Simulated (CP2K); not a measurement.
```
Ti
1.0
     2.95000    0.00000    0.00000
    -1.47500    2.55477    0.00000
     0.00000    0.00000   29.05800
Ti
7
Direct
  0.66667 0.33333 0.25810
  0.33333 0.66667 0.33874
  0.66667 0.33333 0.41937
  0.33333 0.66667 0.50000
  0.66667 0.33333 0.58063
  0.33333 0.66667 0.66126
  0.66667 0.33333 0.74190
```

Not relaxed (largest force 0.6 eV/Å).

Method: Kohn-Sham DFT of a periodic cell, PBE, GTH-PBE with UZH-TZVP basis in CP2K 2026.2.

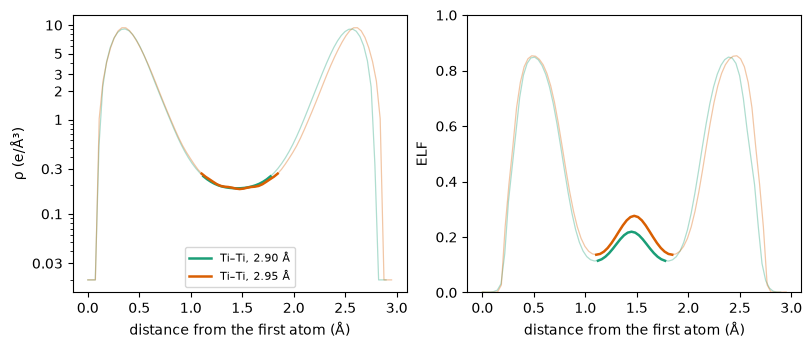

Ti (slab). Valence charge density (pseudo) and electron localisation function along straight lines between neighbouring atoms. Thin, pale parts lie inside the atomic spheres.

Core electrons are replaced by pseudopotentials, and the valence fields are smoothed inside the atomic spheres.

> What can be read from the curves?

Ti–Ti (2.90 Å): ρ at the midpoint is about 0.19 e/Å³; the ELF is about 0.20 at the midpoint: no localised pair shows between them.
Ti–Ti (2.95 Å): the density is about 0.18 e/Å³ at the midpoint; the ELF is about 0.30 at the midpoint; no localised pair shows between them.

The CP2K run behind this took 2.8 min (wall time) on 2 MPI ranks of Arm Neoverse V2. Launch command: `OMP_NUM_THREADS=1 mpirun -n 2 cp2k.psmp -i ti_workfunction.inp -o ti_workfunction.out`. The host was shared with other jobs, which can slow a run.
